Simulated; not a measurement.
Geometry relaxation of Pt₃Te₄ (part 1 of 2)

System: Pt₃Te₄ (R-3m, 7 atoms in the cell).
Method: DFT PBEsol, scalar-relativistic, plane waves, PAW, PAW set soft_1, no spin polarisation.

The structure derives from an entry of the Crystallography Open Database.

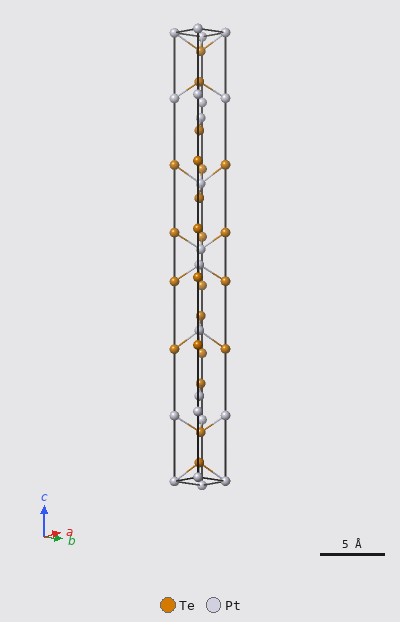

Fig. 1: The structure as given in the input (ball-and-stick view of the cell 3 times as large as that of the calculation, set on its symmetry axes, seen at an oblique angle).

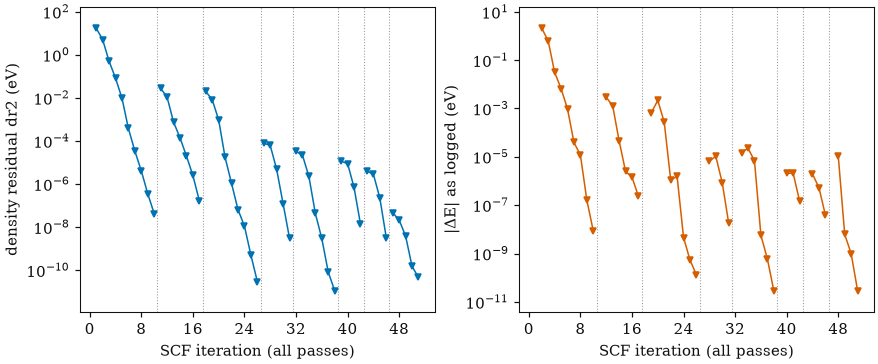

Fig. 2: Convergence of the self-consistent field: density residual dr2 and size of the energy change against the SCF iteration. The dotted lines part the SCF passes of the relaxation: geometry steps, rejected trials and re-solves on a re-selected basis. The 8 passes take 4 to 10 iterations each, 51 in all.

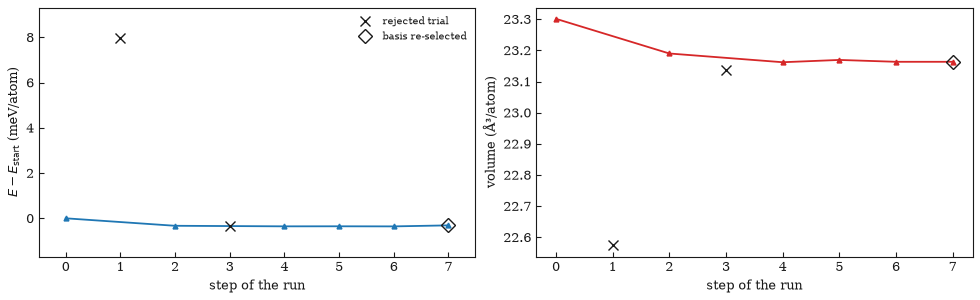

Fig. 3: Progress of the relaxation, step by step (the first geometry is step 0 here and step 1 in the log).

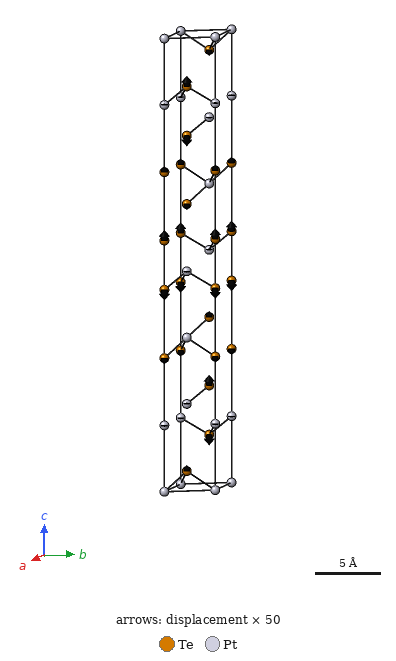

Fig. 4: The starting structure with the displacements (without the part carried along by the change of the cell) as black arrows, magnified 50 times (ball-and-stick view of the cell 3 times as large as that of the calculation, set on its symmetry axes, seen slightly off an axis). The energy falls by 0.4 meV per atom in 6 geometry steps. Largest force component: 0.086 eV/Å at the start, 0.00022 eV/Å at the end. The pressure goes from −0.13 to 0.00 GPa. The line search rejected the trial steps at points 1, 3 (counted from 0) and went back. The largest moves relative to the cell, 0.017 Å, are those of Te1 and Te2. Largest moves by element: Te 0.017 Å, Pt 0.002 Å. The volume changes by −0.6 %, with a = b 4.001 → 3.995 Å (−0.1 %), c 35.293 → 35.187 Å (−0.3 %). The space group stays R-3m (No. 166). A last SCF at the same geometry on a re-selected plane-wave basis shifts the energy by +0.0 meV per atom. (Atoms are counted from 1 in the order of the input.)

The input and output of the run follow.

## Input file
```yaml
crystal:
  lattice:
    - [2.0006077343, 1.155051414, 11.764177975]
    - [-2.0006077343, 1.155051414, 11.764177975]
    - [0.0, -2.3101028279, 11.764177975]
  atoms:
    - { symbol: Te, position: [0.4456840527, 0.4456840527, 0.4456840527] }
    - { symbol: Te, position: [0.5543159473, 0.5543159473, 0.5543159473] }
    - { symbol: Te, position: [0.2947444851, 0.2947444851, 0.2947444851] }
    - { symbol: Te, position: [0.7052555149, 0.7052555149, 0.7052555149] }
    - { symbol: Pt, position: [0.0, 0.0, 0.0] }
    - { symbol: Pt, position: [0.1463781608, 0.1463781608, 0.1463781608] }
    - { symbol: Pt, position: [0.8536218392, 0.8536218392, 0.8536218392] }
basis:
  ecutwfc: 420
kpoints:
  mp_grid: { grid: [12, 12, 12] }
hamiltonian:
  xc: pbesol
  pseudopotentials: { kind: paw, paw: { folder: soft_1 } }
scf:
  occupations: { method: gaussian, width: 0.1 }
output:
  forces: true
  stress: true
  eigenvalues: true
relax:
  adjacent_minimum: "off"
  f_tol: 0.005
  max_steps: 80
  cell: { stress_tol: 0.05 }
```

Launched with:
```bash
dft run input.yaml --threads 4 --pin off --max-ram 8192MiB --backend cpu --events-out ev --progress --plain --runs-dir out
```

## The program's output
```
Warning: [file] the record states the generating functional pbe (its physics header spells it `PBE`), which answers neither for hamiltonian.xc's functional nor for the pbesol family's — results may be inconsistent (PPs are generated against a specific XC)
Warning: [file] the record states the generating functional pbe (its physics header spells it `PBE`), which answers neither for hamiltonian.xc's functional nor for the pbesol family's — results may be inconsistent (PPs are generated against a specific XC)
basis.fft_grid_basis auto: the FFT boxes are laid along the combinations [[1, 0, -1], [0, 1, -1], [0, 0, 1]] of the cell's own vectors, 4.001, 4.001 and 11.989 Å long. The dense box has 27×27×81 points. Along the cell's own vectors, as sized, it would have 81×81×81, 9.00 times as many. Of the 12 symmetry operations that the crystal satisfies within crystal.symmetry.tolerance (time reversal apart; of a slab, those that keep its plane) the dense box along the cell's own vectors carries 12, and the one as laid loses 8 of those. basis.fft_grid_basis: typed keeps the cell's own vectors: state it where this run's energies or levels are differenced outside the engine with another run's, or held beside a run that keeps those vectors.
Engine: dft, aarch64-unknown-linux-gnu
Pseudopotentials: kind: paw
Pseudopotential: Te, paw, valence charge 16, recommended cutoff 420 eV (normal), [file]
Pseudopotential: Pt, paw, valence charge 18, recommended cutoff 420 eV (normal), [file]
Functional definition: PBEsol
  exchange = pbesol_x
  correlation = pbesol_c
Crystal: 7 atoms, lattice volume = 163.108 Å³
Basis set: ecut = 420 eV, 3219 PW (Γ), FFT grids on a1−a3, a2−a3, a3, exchange–correlation on 54×54×162 points (8 copies of the dense FFT grid, shifted against one another)
Bands: 71, of which v1, the nominal top of the filled ones, is band 59 counted from 1 (58 counted from 0)
Symmetry: 12 space group operations
Space group: R-3m (ITA 166), of the structure as read, at distance tolerance 5.5e-5 Å
k-points: 189 of 1728
Non-local potential: Te, projectors of the file, l = 0: 2, l = 1: 2, l = 2: 2, l = 3: 1
Non-local potential: Pt, projectors of the file, l = 0: 3, l = 1: 2, l = 2: 2, l = 3: 1
PAW form: soft (Blöchl's): semilocal exchange-correlation on the pseudo side does not see the compensation charge
PAW frozen core: Te, regenerated for the run's functional, and the local potential with it (the file was generated under x = pbe(κ = 0.804, μ = 0.2195149727645171), c = pbe(β = 0.06672455060314922))
PAW frozen core: Pt, regenerated for the run's functional, and the local potential with it (the file was generated under x = pbe(κ = 0.804, μ = 0.2195149727645171), c = pbe(β = 0.06672455060314922))
PAW one-centre angular grid: Te, 590 points (default); XC on 64 Gauss nodes
PAW one-centre angular grid: Pt, 590 points (default); XC on 64 Gauss nodes
Initial density: superposition of atomic densities (chi_scale 0.1, normalization cell, long waves kept (reshape's long-wave potential 0.37 eV rms))
Initial wavefunctions: pseudopotential atomic-orbital guess
Functional: x = pbesol(κ = 0.804, μ = 0.12345679012345678), c = pbesol(β = 0.046)
SCF iter   1: F=—  HF=-64768.013700 eV  |F-HF|=—  |Δ(HF+E_count)|=         —  Δρ=7.96e-2  dr2=1.73e1  ethr=3.10e-3  ⟨swp⟩=6.9  Hψ=53179  notcnv=0  defer=210
preconditioner: auto → Kerker (q_TF=auto, 2.585 Å⁻¹)  [metal: Δε(μ)=0.007 eV  Ē_g=8.574 eV  σ=0.100 eV  W_gap=0.04  n_scr=50 (ndim 8)  ℏωp=21.4 eV  f_vac=0.007  D(μ)=2.96/eV (n_scr^D=6)]
SCF iter   2: F=—  HF=-64765.907160 eV  |F-HF|=—  |Δ(HF+E_count)|=    2.11e0  Δρ=3.81e-2  dr2=5.11e0  ethr=3.10e-3  ⟨swp⟩=2.4  Hψ=20093  notcnv=0  defer=1015
SCF iter   3: F=—  HF=-64765.280905 eV  |F-HF|=—  |Δ(HF+E_count)|=   6.26e-1  Δρ=5.79e-3  dr2=5.06e-1  ethr=3.10e-3  ⟨swp⟩=2.0  Hψ=17210  notcnv=0  defer=1015
SCF iter   4: F=—  HF=-64765.249457 eV  |F-HF|=—  |Δ(HF+E_count)|=   3.14e-2  Δρ=1.70e-3  dr2=8.29e-2  ethr=4.29e-4  ⟨swp⟩=1.5  Hψ=15654  notcnv=0  defer=972
SCF iter   5: F=—  HF=-64765.242818 eV  |F-HF|=—  |Δ(HF+E_count)|=   6.64e-3  Δρ=7.34e-4  dr2=9.76e-3  ethr=7.03e-5  ⟨swp⟩=1.2  Hψ=12449  notcnv=0  defer=972
SCF iter   6: F=—  HF=-64765.241865 eV  |F-HF|=—  |Δ(HF+E_count)|=   9.53e-4  Δρ=3.04e-4  dr2=3.79e-4  ethr=8.27e-6  ⟨swp⟩=1.7  Hψ=12643  notcnv=0  defer=972
SCF iter   7: F=—  HF=-64765.241826 eV  |F-HF|=—  |Δ(HF+E_count)|=   3.94e-5  Δρ=1.11e-4  dr2=3.42e-5  ethr=3.22e-7  ⟨swp⟩=2.0  Hψ=21257  notcnv=0  defer=972
SCF iter   8: F=—  HF=-64765.241837 eV  |F-HF|=—  |Δ(HF+E_count)|=   1.18e-5  Δρ=3.45e-5  dr2=4.10e-6  ethr=2.89e-8  ⟨swp⟩=2.2  Hψ=18098  notcnv=0  defer=990
SCF iter   9: F=—  HF=-64765.241837 eV  |F-HF|=—  |Δ(HF+E_count)|=   1.60e-7  Δρ=1.13e-5  dr2=3.55e-7  ethr=3.47e-9  ⟨swp⟩=2.0  Hψ=17485  notcnv=0  defer=990
SCF iter  10: F=-64765.241837 eV  HF=-64765.241837 eV  |F-HF|=1.48e-8  |Δ(HF+E_count)|=   8.45e-9  Δρ=3.73e-6  dr2=4.26e-8  ethr=8.47e-11  ⟨swp⟩=12.6  Hψ=65766  notcnv=0
SCF 1 converged in 10 iterations: F = -64765.241837 eV  dr2 = 4.26e-8
  greatest PAW one-centre occupation: 1.000 electrons in one spin orbital (limit 2), on the Pt atom at site 4 (counted from 0), in its partial waves of l = 0
relax step   1: F+E_penalty+E_count = -64765.24183747 eV  Δ(F+E_penalty+E_count) = +0.000e0 eV  max|allowed force component| = 8.639e-2 eV/Å  Δτ_max = 0.0000 Å  P = -0.132 GPa  Ω = 163.108 Å³  (10 SCF iters, dr2 threshold 1.00e-7 eV, accepted)
Crystal: 7 atoms, lattice volume = 158.021 Å³
Basis set: ecut = 420 eV, 3117 PW (Γ), FFT grids on a1−a3, a2−a3, a3, exchange–correlation on 54×54×162 points (8 copies of the dense FFT grid, shifted against one another)
Initial density: handed on by an earlier stage of this run
Initial wavefunctions: those handed on with the density
iter 1 solved again at ethr=2.37e-5 eV; its pass at ethr=3.10e-3 eV (dr2=2.80e-2 eV) is discarded
SCF iter   1: F=—  HF=-64765.190217 eV  |F-HF|=—  |Δ(HF+E_count)|=         —  Δρ=4.85e-3  dr2=2.80e-2  ethr=2.37e-5  ⟨swp⟩=1.6  Hψ=69740  notcnv=0
preconditioner: auto → Kerker (q_TF=auto, 2.599 Å⁻¹)  [metal: Δε(μ)=0.011 eV  Ē_g=8.878 eV  σ=0.100 eV  W_gap=0.06  n_scr=50 (ndim 8)  ℏωp=21.7 eV  f_vac=0.005  D(μ)=2.22/eV (n_scr^D=4)]
SCF iter   2: F=—  HF=-64765.187316 eV  |F-HF|=—  |Δ(HF+E_count)|=   2.90e-3  Δρ=2.75e-3  dr2=1.08e-2  ethr=2.37e-5  ⟨swp⟩=1.0  Hψ=13419  notcnv=0
SCF iter   3: F=—  HF=-64765.186002 eV  |F-HF|=—  |Δ(HF+E_count)|=   1.31e-3  Δρ=3.07e-4  dr2=7.62e-4  ethr=9.15e-6  ⟨swp⟩=2.0  Hψ=15983  notcnv=0
SCF iter   4: F=—  HF=-64765.185956 eV  |F-HF|=—  |Δ(HF+E_count)|=   4.65e-5  Δρ=8.88e-5  dr2=1.41e-4  ethr=6.45e-7  ⟨swp⟩=1.0  Hψ=13421  notcnv=0
SCF iter   5: F=—  HF=-64765.185958 eV  |F-HF|=—  |Δ(HF+E_count)|=   2.51e-6  Δρ=4.06e-5  dr2=2.02e-5  ethr=1.20e-7  ⟨swp⟩=1.0  Hψ=13424  notcnv=0
SCF iter   6: F=—  HF=-64765.185957 eV  |F-HF|=—  |Δ(HF+E_count)|=   1.44e-6  Δρ=1.74e-5  dr2=2.53e-6  ethr=1.71e-8  ⟨swp⟩=1.2  Hψ=13467  notcnv=0
SCF iter   7: F=-64765.185956 eV  HF=-64765.185956 eV  |F-HF|=1.17e-7  |Δ(HF+E_count)|=   2.35e-7  Δρ=6.26e-6  dr2=1.68e-7  ethr=3.95e-10  ⟨swp⟩=7.6  Hψ=54336  notcnv=0
SCF 2 converged in 7 iterations: F = -64765.185956 eV  dr2 = 1.68e-7
relax step   2: F+E_penalty+E_count = -64765.18595634 eV  Δ(F+E_penalty+E_count) = +5.588e-2 eV  max|allowed force component| = 4.088e-1 eV/Å  Δτ_max = 0.0990 Å  P = +0.476 GPa  Ω = 158.021 Å³  energy of the carried Pulay correction = +1.663e-3 eV  (7 SCF iters, dr2 threshold 4.66e-7 eV, rejected (line search))
Crystal: 7 atoms, lattice volume = 162.329 Å³
Basis set: ecut = 420 eV, 3177 PW (Γ), FFT grids on a1−a3, a2−a3, a3, exchange–correlation on 54×54×162 points (8 copies of the dense FFT grid, shifted against one another)
iter 1 solved again at ethr=1.68e-5 eV; its pass at ethr=3.10e-3 eV (dr2=1.98e-2 eV) is discarded
SCF iter   1: F=—  HF=-64765.247257 eV  |F-HF|=—  |Δ(HF+E_count)|=         —  Δρ=4.15e-3  dr2=1.98e-2  ethr=1.68e-5  ⟨swp⟩=1.8  Hψ=70149  notcnv=0
preconditioner: auto → LDOS  [metal: Δε(μ)=0.005 eV  Ē_g=8.860 eV  σ=0.100 eV  W_gap=0.03  n_scr=50 (ndim 8)  ℏωp=21.4 eV  f_vac=0.012  D(μ)=2.01/eV (n_scr^D=4)  β→1.0]
SCF iter   2: F=—  HF=-64765.246588 eV  |F-HF|=—  |Δ(HF+E_count)|=   6.69e-4  Δρ=1.91e-3  dr2=8.30e-3  ethr=1.68e-5  ⟨swp⟩=2.0  Hψ=22707  notcnv=0
SCF iter   3: F=—  HF=-64765.244424 eV  |F-HF|=—  |Δ(HF+E_count)|=   2.16e-3  Δρ=6.65e-4  dr2=9.51e-4  ethr=7.04e-6  ⟨swp⟩=2.0  Hψ=23378  notcnv=0
SCF iter   4: F=—  HF=-64765.244149 eV  |F-HF|=—  |Δ(HF+E_count)|=   2.75e-4  Δρ=1.02e-4  dr2=1.72e-5  ethr=8.06e-7  ⟨swp⟩=2.0  Hψ=22928  notcnv=0
SCF iter   5: F=—  HF=-64765.244150 eV  |F-HF|=—  |Δ(HF+E_count)|=   1.14e-6  Δρ=2.66e-5  dr2=1.07e-6  ethr=1.46e-8  ⟨swp⟩=2.0  Hψ=22264  notcnv=0
SCF iter   6: F=—  HF=-64765.244151 eV  |F-HF|=—  |Δ(HF+E_count)|=   1.54e-6  Δρ=6.11e-6  dr2=6.49e-8  ethr=9.10e-10  ⟨swp⟩=2.1  Hψ=23979  notcnv=0
SCF iter   7: F=—  HF=-64765.244151 eV  |F-HF|=—  |Δ(HF+E_count)|=   4.58e-9  Δρ=2.45e-6  dr2=1.12e-8  ethr=5.50e-11  ⟨swp⟩=2.0  Hψ=23990  notcnv=0
SCF iter   8: F=—  HF=-64765.244151 eV  |F-HF|=—  |Δ(HF+E_count)|=  5.38e-10  Δρ=5.30e-7  dr2=5.06e-10  ethr=9.46e-12  ⟨swp⟩=2.0  Hψ=22587  notcnv=0
SCF iter   9: F=-64765.244151 eV  HF=-64765.244151 eV  |F-HF|=2.18e-11  |Δ(HF+E_count)|=  1.31e-10  Δρ=1.37e-7  dr2=2.95e-11  ethr=1.00e-12  ⟨swp⟩=6.6  Hψ=51822  notcnv=0
SCF 3 converged in 9 iterations: F = -64765.244151 eV  dr2 = 2.95e-11
relax step   3: F+E_penalty+E_count = -64765.24415140 eV  Δ(F+E_penalty+E_count) = -2.314e-3 eV  max|allowed force component| = 3.452e-2 eV/Å  Δτ_max = 0.0147 Å  P = -0.061 GPa  Ω = 162.329 Å³  energy of the carried Pulay correction = +2.512e-4 eV  (9 SCF iters, accepted)
Crystal: 7 atoms, lattice volume = 161.959 Å³
Basis set: ecut = 420 eV, 3165 PW (Γ), FFT grids on a1−a3, a2−a3, a3, exchange–correlation on 54×54×162 points (8 copies of the dense FFT grid, shifted against one another)
iter 1 solved again at ethr=7.98e-8 eV; its pass at ethr=3.10e-3 eV (dr2=9.42e-5 eV) is discarded
SCF iter   1: F=—  HF=-64765.244219 eV  |F-HF|=—  |Δ(HF+E_count)|=         —  Δρ=2.07e-4  dr2=7.86e-5  ethr=7.98e-8  ⟨swp⟩=3.0  Hψ=60257  notcnv=0
preconditioner: auto → LDOS  [metal: Δε(μ)=0.014 eV  Ē_g=8.859 eV  σ=0.100 eV  W_gap=0.08  n_scr=50 (ndim 8)  ℏωp=21.4 eV  f_vac=0.011  D(μ)=2.02/eV (n_scr^D=4)  β→1.0]
SCF iter   2: F=—  HF=-64765.244226 eV  |F-HF|=—  |Δ(HF+E_count)|=   6.55e-6  Δρ=1.39e-4  dr2=6.21e-5  ethr=6.66e-8  ⟨swp⟩=2.0  Hψ=17736  notcnv=0
SCF iter   3: F=—  HF=-64765.244215 eV  |F-HF|=—  |Δ(HF+E_count)|=   1.06e-5  Δρ=4.31e-5  dr2=4.77e-6  ethr=5.26e-8  ⟨swp⟩=2.0  Hψ=17221  notcnv=0
SCF iter   4: F=—  HF=-64765.244214 eV  |F-HF|=—  |Δ(HF+E_count)|=   8.49e-7  Δρ=7.36e-6  dr2=1.20e-7  ethr=4.04e-9  ⟨swp⟩=2.0  Hψ=23400  notcnv=0
SCF iter   5: F=-64765.244214 eV  HF=-64765.244214 eV  |F-HF|=8.29e-10  |Δ(HF+E_count)|=   1.81e-8  Δρ=1.51e-6  dr2=3.02e-9  ethr=6.31e-11  ⟨swp⟩=7.4  Hψ=52601  notcnv=0
SCF 4 converged in 5 iterations: F = -64765.244214 eV  dr2 = 3.02e-9
relax step   4: F+E_penalty+E_count = -64765.24421441 eV  Δ(F+E_penalty+E_count) = -6.300e-5 eV  max|allowed force component| = 3.869e-2 eV/Å  Δτ_max = 0.0036 Å  P = +0.135 GPa  Ω = 161.959 Å³  energy of the carried Pulay correction = +3.710e-4 eV  (5 SCF iters, dr2 threshold 7.45e-8 eV, rejected (line search))
Crystal: 7 atoms, lattice volume = 162.133 Å³
iter 1 solved again at ethr=2.94e-8 eV; its pass at ethr=3.10e-3 eV (dr2=3.47e-5 eV) is discarded
SCF iter   1: F=—  HF=-64765.244324 eV  |F-HF|=—  |Δ(HF+E_count)|=         —  Δρ=1.24e-4  dr2=3.24e-5  ethr=2.94e-8  ⟨swp⟩=3.0  Hψ=59357  notcnv=0
preconditioner: auto → LDOS  [metal: Δε(μ)=0.013 eV  Ē_g=8.854 eV  σ=0.100 eV  W_gap=0.07  n_scr=50 (ndim 8)  ℏωp=21.4 eV  f_vac=0.011  D(μ)=2.02/eV (n_scr^D=4)  β→1.0]
SCF iter   2: F=—  HF=-64765.244339 eV  |F-HF|=—  |Δ(HF+E_count)|=   1.50e-5  Δρ=8.03e-5  dr2=2.20e-5  ethr=2.75e-8  ⟨swp⟩=2.0  Hψ=17672  notcnv=0
SCF iter   3: F=—  HF=-64765.244316 eV  |F-HF|=—  |Δ(HF+E_count)|=   2.26e-5  Δρ=2.95e-5  dr2=2.25e-6  ethr=1.86e-8  ⟨swp⟩=2.0  Hψ=17736  notcnv=0
SCF iter   4: F=—  HF=-64765.244323 eV  |F-HF|=—  |Δ(HF+E_count)|=   6.93e-6  Δρ=4.22e-6  dr2=4.34e-8  ethr=1.91e-9  ⟨swp⟩=2.0  Hψ=23233  notcnv=0
SCF iter   5: F=—  HF=-64765.244323 eV  |F-HF|=—  |Δ(HF+E_count)|=   5.67e-9  Δρ=1.29e-6  dr2=2.97e-9  ethr=3.68e-11  ⟨swp⟩=2.5  Hψ=21463  notcnv=0
SCF iter   6: F=—  HF=-64765.244323 eV  |F-HF|=—  |Δ(HF+E_count)|=  6.04e-10  Δρ=2.46e-7  dr2=8.17e-11  ethr=2.52e-12  ⟨swp⟩=2.0  Hψ=21440  notcnv=0
SCF iter   7: F=-64765.244323 eV  HF=-64765.244323 eV  |F-HF|=7.28e-12  |Δ(HF+E_count)|=  2.91e-11  Δρ=8.31e-8  dr2=1.12e-11  ethr=1.00e-12  ⟨swp⟩=5.8  Hψ=49003  notcnv=0
SCF 5 converged in 7 iterations: F = -64765.244323 eV  dr2 = 1.12e-11
relax step   5: F+E_penalty+E_count = -64765.24432343 eV  Δ(F+E_penalty+E_count) = -1.720e-4 eV  max|allowed force component| = 1.519e-2 eV/Å  Δτ_max = 0.0021 Å  P = +0.016 GPa  Ω = 162.133 Å³  energy of the carried Pulay correction = +3.147e-4 eV  (7 SCF iters, accepted)
Crystal: 7 atoms, lattice volume = 162.185 Å³
iter 1 solved again at ethr=1.14e-8 eV; its pass at ethr=3.10e-3 eV (dr2=1.34e-5 eV) is discarded
```

Cost: the PBEsol cell relaxation behind this (7 atoms in its input) needed 7.3 min on 4 threads of Arm Neoverse N1, with a peak memory of 1.6 GiB. The host was shared, and the program was a development build.
